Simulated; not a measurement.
# AlIr: biaxial against axial strain, part 2 of 2

This session takes AlIr and sets out to strain the cell in the xy plane and along z independently.

DFT PBEsol, scalar-relativistic, plane waves, PAW.

### Step 8. Point p = 0.000, q = 0.030

Input file input.yaml:

```yaml
crystal:
  lattice:
    - [2.99455485, 0.0, 0.0]
    - [0.0, 2.99455485, 0.0]
    - [0.0, 0.0, 3.0843914955]
  atoms:
    - { symbol: Al, position: [0.0, 0.0, 0.0] }
    - { symbol: Ir, position: [0.5, 0.5, 0.5] }
basis:
  ecutwfc: 420
kpoints:
  mp_grid: { grid: [16, 16, 16] }
hamiltonian:
  xc: pbesol
scf:
  occupations: { method: gaussian, width: 0.15 }
output:
  forces: true
  stress: true
  eigenvalues: true
```

The log of the run:

```text
Warning: RAYON_NUM_THREADS=1 ignored (pool sized by the plan → 1); use --threads N
Engine: dft, aarch64-unknown-linux-gnu
Pseudopotentials: kind: paw
Pseudopotential: Al, paw, valence charge 3, recommended cutoff 420 eV (normal), Al.paw
Pseudopotential: Ir, paw, valence charge 17, recommended cutoff 420 eV (normal), Ir.paw
Functional definition: PBEsol
  exchange = pbesol_x
  correlation = pbesol_c
Crystal: 2 atoms, lattice volume = 27.659 Å³
Basis set: ecut = 420 eV, 523 PW (Γ), exchange–correlation on 48×48×48 points (8 copies of the dense FFT grid, shifted against one another)
Bands: 14, of which v1, the nominal top of the filled ones, is band 10 counted from 1 (9 counted from 0)
Symmetry: 16 space group operations
Space group: P4/mmm (ITA 123), of the structure as read, at distance tolerance 3.0e-5 Å
k-points: 405 of 4096
Non-local potential: Al, projectors of the file, l = 0: 2, l = 1: 2, l = 2: 1
Non-local potential: Ir, projectors of the file, l = 0: 3, l = 1: 2, l = 2: 2, l = 3: 1
PAW form: soft (Blöchl's): semilocal exchange-correlation on the pseudo side does not see the compensation charge
PAW frozen core: Al, regenerated for the run's functional, and the local potential with it (the file was generated under x = pbe(κ = 0.804, μ = 0.2195149727645171), c = pbe(β = 0.06672455060314922))
PAW frozen core: Ir, regenerated for the run's functional, and the local potential with it (the file was generated under x = pbe(κ = 0.804, μ = 0.2195149727645171), c = pbe(β = 0.06672455060314922))
PAW one-centre angular grid: Al, 110 points (default); XC on 64 Gauss nodes
PAW one-centre angular grid: Ir, 590 points (default); XC on 64 Gauss nodes
Initial density: superposition of atomic densities (neutral atoms: chi_scale 0, normalization atom), corrected by the library's trained network
Initial wavefunctions: pseudopotential atomic-orbital guess
Functional: x = pbesol(κ = 0.804, μ = 0.12345679012345678), c = pbesol(β = 0.046)
SCF iter   1: F=—  HF=-12325.409668 eV  |F-HF|=—  |Δ(HF+E_count)|=         —  Δρ=2.91e-3  dr2=1.12e-3  ethr=1.77e-3  ⟨swp⟩=4.1  Hψ=26130  notcnv=0
preconditioner: auto → none  [metal: Δε(μ)=0.007 eV  Ē_g=9.387 eV  σ=0.150 eV  W_gap=0.03  n_scr=6 (ndim 8)  ℏωp=24.5 eV  f_vac=0.000  D(μ)=0.71/eV (n_scr^D=6)  sad-step TF]
SCF iter   2: F=—  HF=-12325.409924 eV  |F-HF|=—  |Δ(HF+E_count)|=   2.56e-4  Δρ=1.67e-3  dr2=3.87e-4  ethr=5.59e-6  ⟨swp⟩=2.1  Hψ=11042  notcnv=0
SCF iter   3: F=—  HF=-12325.409842 eV  |F-HF|=—  |Δ(HF+E_count)|=   8.25e-5  Δρ=1.26e-4  dr2=2.67e-6  ethr=1.94e-6  ⟨swp⟩=2.1  Hψ=7551  notcnv=0
SCF iter   4: F=—  HF=-12325.409820 eV  |F-HF|=—  |Δ(HF+E_count)|=   2.12e-5  Δρ=2.72e-5  dr2=1.49e-7  ethr=1.34e-8  ⟨swp⟩=2.5  Hψ=9646  notcnv=0
iter 5 did not close the SCF: its close was put off for the readings that it lacked (scf_convergence_deferred on its scf_iter line)
SCF iter   5: F=-12325.409820 eV  HF=-12325.409820 eV  |F-HF|=4.70e-9  |Δ(HF+E_count)|=   3.50e-8  Δρ=6.89e-6  dr2=7.27e-9  ethr=7.46e-10  ⟨swp⟩=2.7  Hψ=9157  notcnv=0
SCF iter   6: F=-12325.409820 eV  HF=-12325.409820 eV  |F-HF|=7.64e-11  |Δ(HF+E_count)|=   1.76e-9  Δρ=7.42e-7  dr2=1.22e-10  ethr=3.63e-11  ⟨swp⟩=1.7  Hψ=17701  notcnv=0
SCF 1 converged in 6 iterations: F = -12325.409820 eV  dr2 = 1.22e-10
SCF converged after 6 iterations
Free energy (F): -12325.409820 eV
Harris-Foulkes:  -12325.409820 eV  (|F-HF|=7.64e-11)
Internal energy: -12325.401807 eV  (E = F + TS)
E sigma→0 (E₀):  -12325.405814 eV
Entropy (-TS):   -0.008013 eV (-4.007 meV/atom)
Fermi energy:    18.053213 eV
--- Per-component energies (eV) ---
  E_band       = -174.128951
  E_kinetic    = 650.701377
  E_local      = -1665.917829  (includes V_loc(G=0)·N_el)
  E_nonlocal   = 85.582417
  E_hartree    = 662.655859
  E_xc         = -307.618519
  E_vxc        = -331.110592  (∫ρ·V_xc dr)
  E_paw        = -9543.812549  (= ΣΔE_a)
  E_vpaw       = -238.696177  (= ΣTr[D̂ρ^β])
  E_aug_tail   = 0.000058  (compensation charges beyond the density's cutoff)
  E_ewald      = -2207.277046
  E_core_change = 0.284424  (= ΣΔE_core)
  E_smearing   = -0.008013  (= −TS)
  E_closure    = -0.000000  (closes the sum)
  Σ components = -12325.409820   (vs F -12325.409820, Δ=0.00e0)
--- Forces (eV/Å), atoms counted from 1 ---
  atom   1  Al    -0.00000000     0.00000000     0.00000000
  atom   2  Ir     0.00000000    -0.00000000    -0.00000000
  max |Σ_I F_I| component: 6.77e-29 eV/Å
--- Stress (GPa, compression-positive) ---
       -7.153525      -0.000000      -0.000000
       -0.000000      -7.153525      -0.000000
       -0.000000      -0.000000      -8.819920
  P = ⅓ Tr σ = -7.7090 GPa (-77.090 kbar)
--- Band table (eV; the first three rows and the last of 405) ---
  k-point 0: bands = ["-74.4584", "-31.3001", "-31.2850", "-31.2850", "6.1565", "12.5315", "12.5559", "16.3754", "16.3754", "16.5764", "21.7308", "22.6215", "22.6215", "27.7915"]
  k-point 1: bands = ["-74.4583", "-31.3045", "-31.2847", "-31.2847", "6.2309", "12.5542", "12.5770", "16.2881", "16.2881", "16.5848", "21.3730", "22.7696", "22.7696", "27.5903"]
  k-point 2: bands = ["-74.4579", "-31.3169", "-31.2837", "-31.2837", "6.4516", "12.6198", "12.6248", "16.0562", "16.0562", "16.6088", "20.5489", "23.1832", "23.1832", "27.0669"]
  k-point 404: bands = ["-74.4441", "-31.4132", "-31.4132", "-31.3814", "11.6057", "11.6634", "11.6634", "17.8849", "18.1173", "19.0646", "20.0907", "20.2043", "20.2043", "24.4099"]
```

It took 8.1 s on 1 thread of an Arm CPU, shared host; peak memory 0.41 GiB.

### Step 9. At p = 0.030, q = -0.030

input.yaml: that of step 8 with these lines changed.

```diff
@@ -2,5 +2,5 @@
   lattice:
-    - [2.99455485, 0.0, 0.0]
-    - [0.0, 2.99455485, 0.0]
-    - [0.0, 0.0, 3.0843914955]
+    - [3.0843914955, 0.0, 0.0]
+    - [0.0, 3.0843914955, 0.0]
+    - [0.0, 0.0, 2.9047182045]
   atoms:
```

The log of the run:

```text
[... 33 lines left out ...]
SCF 1 converged in 6 iterations: F = -12325.373118 eV  dr2 = 1.86e-10
SCF converged after 6 iterations
Free energy (F): -12325.373118 eV
Harris-Foulkes:  -12325.373118 eV  (|F-HF|=1.06e-10)
Internal energy: -12325.362773 eV  (E = F + TS)
E sigma→0 (E₀):  -12325.367946 eV
Entropy (-TS):   -0.010345 eV (-5.172 meV/atom)
Fermi energy:    18.013563 eV
--- Per-component energies (eV) ---
  E_band       = -173.597152
  E_kinetic    = 650.838091
  E_local      = -1667.770739  (includes V_loc(G=0)·N_el)
  E_nonlocal   = 85.650610
  E_hartree    = 663.786634
  E_xc         = -307.653247
  E_vxc        = -331.155732  (∫ρ·V_xc dr)
  E_paw        = -9543.842281  (= ΣΔE_a)
  E_vpaw       = -238.733193  (= ΣTr[D̂ρ^β])
  E_aug_tail   = 0.000060  (compensation charges beyond the density's cutoff)
  E_ewald      = -2206.656325
  E_core_change = 0.284424  (= ΣΔE_core)
  E_smearing   = -0.010345  (= −TS)
  E_closure    = -0.000000  (closes the sum)
  Σ components = -12325.373118   (vs F -12325.373118, Δ=0.00e0)
--- Forces (eV/Å), atoms counted from 1 ---
  atom   1  Al    -0.00000000    -0.00000000     0.00000000
  atom   2  Ir     0.00000000     0.00000000     0.00000000
  max |Σ_I F_I| component: 5.67e-29 eV/Å
--- Stress (GPa, compression-positive) ---
      -11.283733       0.000000       0.000000
        0.000000     -11.283733       0.000000
        0.000000       0.000000       1.750386
  P = ⅓ Tr σ = -6.9390 GPa (-69.390 kbar)
--- Band table (eV; the first three rows and the last of 405) ---
  k-point 0: bands = ["-74.4262", "-31.2906", "-31.2906", "-31.1886", "6.1669", "12.5338", "12.5662", "16.1629", "16.6487", "16.6487", "21.7395", "21.7395", "23.6103", "27.3667"]
  k-point 1: bands = ["-74.4258", "-31.2899", "-31.2899", "-31.1969", "6.2504", "12.5856", "12.5966", "16.1762", "16.5131", "16.5131", "21.9229", "21.9229", "23.0911", "27.4930"]
  k-point 2: bands = ["-74.4249", "-31.2879", "-31.2879", "-31.2205", "6.4970", "12.6848", "12.7235", "16.1667", "16.1667", "16.2145", "21.9932", "22.4133", "22.4133", "27.3612"]
  k-point 404: bands = ["-74.4107", "-31.3801", "-31.3703", "-31.3703", "11.6355", "11.6355", "11.7251", "17.7921", "18.2521", "19.1013", "20.0996", "20.0996", "20.4010", "24.5481"]
```

Run time: 9.9 s. Hardware: 1 thread of an Arm CPU, shared host; peak memory 0.41 GiB.

### Step 10. p = 0.030, q = 0.000

input.yaml: that of step 9 with these lines changed.

```diff
@@ -4,3 +4,3 @@
     - [0.0, 3.0843914955, 0.0]
-    - [0.0, 0.0, 2.9047182045]
+    - [0.0, 0.0, 2.99455485]
   atoms:
```

The log of the run:

```text
[... 32 lines left out ...]
SCF 1 converged in 6 iterations: F = -12325.349035 eV  dr2 = 2.64e-10
SCF converged after 6 iterations
Free energy (F): -12325.349035 eV
Harris-Foulkes:  -12325.349035 eV  (|F-HF|=1.64e-10)
Internal energy: -12325.340128 eV  (E = F + TS)
E sigma→0 (E₀):  -12325.344582 eV
Entropy (-TS):   -0.008907 eV (-4.453 meV/atom)
Fermi energy:    17.428151 eV
--- Per-component energies (eV) ---
  E_band       = -184.752964
  E_kinetic    = 649.132097
  E_local      = -1697.347758  (includes V_loc(G=0)·N_el)
  E_nonlocal   = 85.401269
  E_hartree    = 673.394835
  E_xc         = -306.927811
  E_vxc        = -330.214732  (∫ρ·V_xc dr)
  E_paw        = -9543.644381  (= ΣΔE_a)
  E_vpaw       = -238.514121  (= ΣTr[D̂ρ^β])
  E_aug_tail   = 0.000058  (compensation charges beyond the density's cutoff)
  E_ewald      = -2185.632861
  E_core_change = 0.284424  (= ΣΔE_core)
  E_smearing   = -0.008907  (= −TS)
  E_closure    = -0.000000  (closes the sum)
  Σ components = -12325.349035   (vs F -12325.349035, Δ=0.00e0)
--- Forces (eV/Å), atoms counted from 1 ---
  atom   1  Al    -0.00000000     0.00000000     0.00000000
  atom   2  Ir     0.00000000    -0.00000000     0.00000000
  max |Σ_I F_I| component: 6.21e-30 eV/Å
--- Stress (GPa, compression-positive) ---
      -15.138156       0.000000       0.000000
        0.000000     -15.138156       0.000000
        0.000000       0.000000     -10.205586
  P = ⅓ Tr σ = -13.4940 GPa (-134.940 kbar)
--- Band table (eV; the first three rows and the last of 405) ---
  k-point 0: bands = ["-75.0373", "-31.8793", "-31.8793", "-31.8385", "5.7723", "12.1143", "12.1283", "15.6967", "15.9165", "15.9165", "21.3079", "21.3079", "22.1991", "26.9039"]
  k-point 1: bands = ["-75.0371", "-31.8788", "-31.8788", "-31.8444", "5.8505", "12.1523", "12.1548", "15.7076", "15.8054", "15.8054", "21.4725", "21.4725", "21.7447", "27.0130"]
  k-point 2: bands = ["-75.0365", "-31.8774", "-31.8774", "-31.8612", "6.0820", "12.2318", "12.2496", "15.5165", "15.5165", "15.7387", "20.7534", "21.9219", "21.9219", "26.5164"]
  k-point 404: bands = ["-75.0250", "-31.9696", "-31.9641", "-31.9641", "11.2119", "11.2119", "11.2518", "17.2133", "17.4390", "18.2988", "19.4848", "19.4848", "19.6154", "23.4809"]
```

It took 8.5 s on 1 thread of an Arm CPU, shared host; peak memory 0.41 GiB.

### Step 11. At p = 0.030, q = 0.030

input.yaml: that of step 10 with these lines changed.

```diff
@@ -4,3 +4,3 @@
     - [0.0, 3.0843914955, 0.0]
-    - [0.0, 0.0, 2.99455485]
+    - [0.0, 0.0, 3.0843914955]
   atoms:
```

The log of the run:

```text
Warning: RAYON_NUM_THREADS=1 ignored (pool sized by the plan → 1); use --threads N
[... 7 set-up lines as earlier in the session ...]
Crystal: 2 atoms, lattice volume = 29.343 Å³
Basis set: ecut = 420 eV, 587 PW (Γ), exchange–correlation on 48×48×48 points (8 copies of the dense FFT grid, shifted against one another)
Bands: 14, of which v1, the nominal top of the filled ones, is band 10 counted from 1 (9 counted from 0)
[... 1 set-up line as earlier in the session ...]
Space group: Pm-3m (ITA 221), of the structure as read, at distance tolerance 3.1e-5 Å
k-points: 165 of 4096
[... 10 set-up lines as earlier in the session ...]
SCF iter   1: F=—  HF=-12325.270006 eV  |F-HF|=—  |Δ(HF+E_count)|=         —  Δρ=2.67e-3  dr2=1.11e-3  ethr=1.77e-3  ⟨swp⟩=4.1  Hψ=10691  notcnv=0
preconditioner: auto → none  [metal: Δε(μ)=0.028 eV  Ē_g=8.874 eV  σ=0.150 eV  W_gap=0.11  n_scr=6 (ndim 8)  ℏωp=23.7 eV  f_vac=0.000  D(μ)=0.65/eV (n_scr^D=0)  sad-step TF]
SCF iter   2: F=—  HF=-12325.270267 eV  |F-HF|=—  |Δ(HF+E_count)|=   2.61e-4  Δρ=1.55e-3  dr2=3.88e-4  ethr=5.54e-6  ⟨swp⟩=2.2  Hψ=4512  notcnv=0
SCF iter   3: F=—  HF=-12325.270200 eV  |F-HF|=—  |Δ(HF+E_count)|=   6.66e-5  Δρ=1.31e-4  dr2=2.54e-6  ethr=1.94e-6  ⟨swp⟩=2.2  Hψ=3121  notcnv=0
SCF iter   4: F=—  HF=-12325.270177 eV  |F-HF|=—  |Δ(HF+E_count)|=   2.28e-5  Δρ=2.66e-5  dr2=1.44e-7  ethr=1.27e-8  ⟨swp⟩=2.4  Hψ=3855  notcnv=0
iter 5 did not close the SCF: its close was put off for the readings that it lacked (scf_convergence_deferred on its scf_iter line)
SCF iter   5: F=-12325.270177 eV  HF=-12325.270177 eV  |F-HF|=6.94e-9  |Δ(HF+E_count)|=   4.04e-8  Δρ=7.76e-6  dr2=1.06e-8  ethr=7.22e-10  ⟨swp⟩=2.1  Hψ=3657  notcnv=0
SCF iter   6: F=-12325.270177 eV  HF=-12325.270177 eV  |F-HF|=2.91e-11  |Δ(HF+E_count)|=   2.34e-9  Δρ=5.65e-7  dr2=6.60e-11  ethr=5.32e-11  ⟨swp⟩=2.0  Hψ=7186  notcnv=0
SCF 1 converged in 6 iterations: F = -12325.270177 eV  dr2 = 6.60e-11
SCF converged after 6 iterations
Free energy (F): -12325.270177 eV
Harris-Foulkes:  -12325.270177 eV  (|F-HF|=2.91e-11)
Internal energy: -12325.262848 eV  (E = F + TS)
E sigma→0 (E₀):  -12325.266513 eV
Entropy (-TS):   -0.007329 eV (-3.665 meV/atom)
Fermi energy:    16.838217 eV
--- Per-component energies (eV) ---
  E_band       = -195.165877
  E_kinetic    = 647.622259
  E_local      = -1727.774546  (includes V_loc(G=0)·N_el)
  E_nonlocal   = 85.224103
  E_hartree    = 683.719022
  E_xc         = -306.251119
  E_vxc        = -329.335883  (∫ρ·V_xc dr)
  E_paw        = -9543.484117  (= ΣΔE_a)
  E_vpaw       = -238.340097  (= ΣTr[D̂ρ^β])
  E_aug_tail   = 0.000058  (compensation charges beyond the density's cutoff)
  E_ewald      = -2164.602931
  E_core_change = 0.284424  (= ΣΔE_core)
  E_smearing   = -0.007329  (= −TS)
  E_closure    = -0.000000  (closes the sum)
  Σ components = -12325.270177   (vs F -12325.270177, Δ=0.00e0)
--- Forces (eV/Å), atoms counted from 1 ---
  atom   1  Al    -0.00000000     0.00000000    -0.00000000
  atom   2  Ir     0.00000000    -0.00000000     0.00000000
  max |Σ_I F_I| component: 4.76e-29 eV/Å
--- Stress (GPa, compression-positive) ---
      -18.677870      -0.000000       0.000000
        0.000000     -18.677870       0.000000
       -0.000000       0.000000     -18.677870
  P = ⅓ Tr σ = -18.6779 GPa (-186.779 kbar)
--- Band table (eV; the first three rows and the last of 165) ---
  k-point 0: bands = ["-75.6054", "-32.4311", "-32.4311", "-32.4311", "5.4014", "11.7099", "11.7099", "15.2522", "15.2522", "15.2522", "20.9002", "20.9002", "20.9002", "26.3663"]
  k-point 1: bands = ["-75.6053", "-32.4354", "-32.4308", "-32.4308", "5.4748", "11.7330", "11.7360", "15.1604", "15.1604", "15.2611", "20.4954", "21.0491", "21.0491", "26.1910"]
  k-point 2: bands = ["-75.6049", "-32.4474", "-32.4298", "-32.4298", "5.6926", "11.7987", "11.7999", "14.9184", "14.9184", "15.2864", "19.5939", "21.4624", "21.4624", "25.7258"]
  k-point 164: bands = ["-75.5951", "-32.5192", "-32.5192", "-32.5192", "10.8140", "10.8140", "10.8140", "16.6707", "16.6707", "17.5469", "18.9055", "18.9055", "18.9055", "22.5473"]
```

It took 4 s on 1 thread of an Arm CPU, shared host; peak memory 0.33 GiB.

### Step 12. Results of the scan

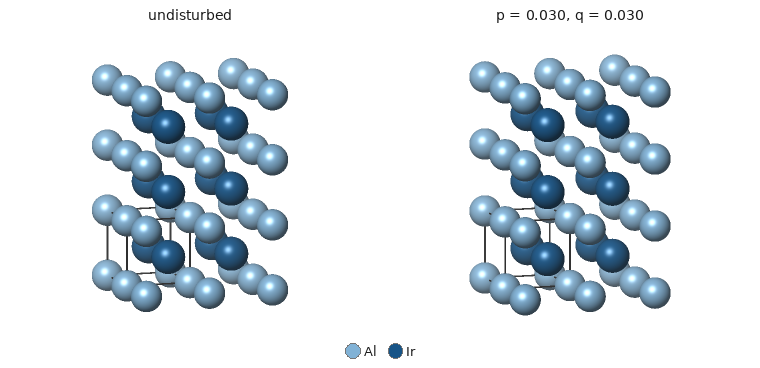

The undisturbed cell and the costliest point of the scan, at one scale, with neighbouring cells.

Energy above the undisturbed cell in meV/atom; points alike by symmetry are filled in, and a dash was not computed:

| p \ q | -0.030 | -0.015 | 0.000 | 0.015 | 0.030 |
| --- | --- | --- | --- | --- | --- |
| -0.030 | 81.5 | – | 36.9 | – | 17.5 |
| -0.015 | – | – | – | – | – |
| 0.000 | 12.5 | – | 0.0 | – | 13.8 |
| 0.015 | – | – | – | – | – |
| 0.030 | 32.1 | – | 44.2 | – | 83.6 |

Pressure in GPa:

```
 p \ q  -0.030  -0.015  0.000  0.015  0.030
-0.030    25.8       –   15.8      –    7.6
-0.015       –       –      –      –      –
 0.000     6.8       –   -1.3      –   -7.7
 0.015       –       –      –      –      –
 0.030    -6.9       –  -13.5      –  -18.7
```

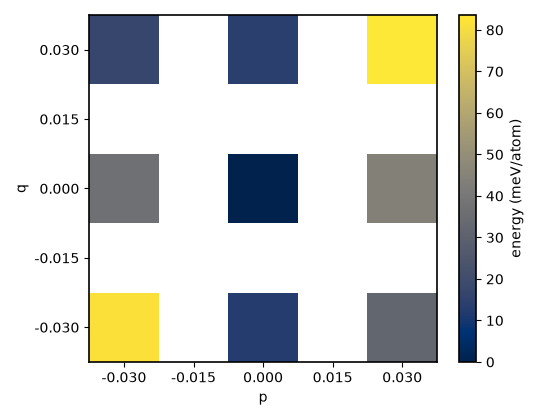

The energy map; blank cells were not computed.

### Step 13. What came out

This closing draws on all 2 parts.

| quantity | value |
| --- | --- |
| highest point | 83.6 meV/atom at (p, q) = (0.030, 0.030) |
| lowest point away from the origin | 12.5 meV/atom at (0.000, -0.030) |

In words: The undisturbed cell is the lowest computed point. At |p| = |q| = 0.030, points where p and q have the same sign cost 82.5 meV/atom on average, those of opposite sign 24.8: stretching in the plane is cheaper with a contraction along z. Spin-orbit coupling is left out for Ir.
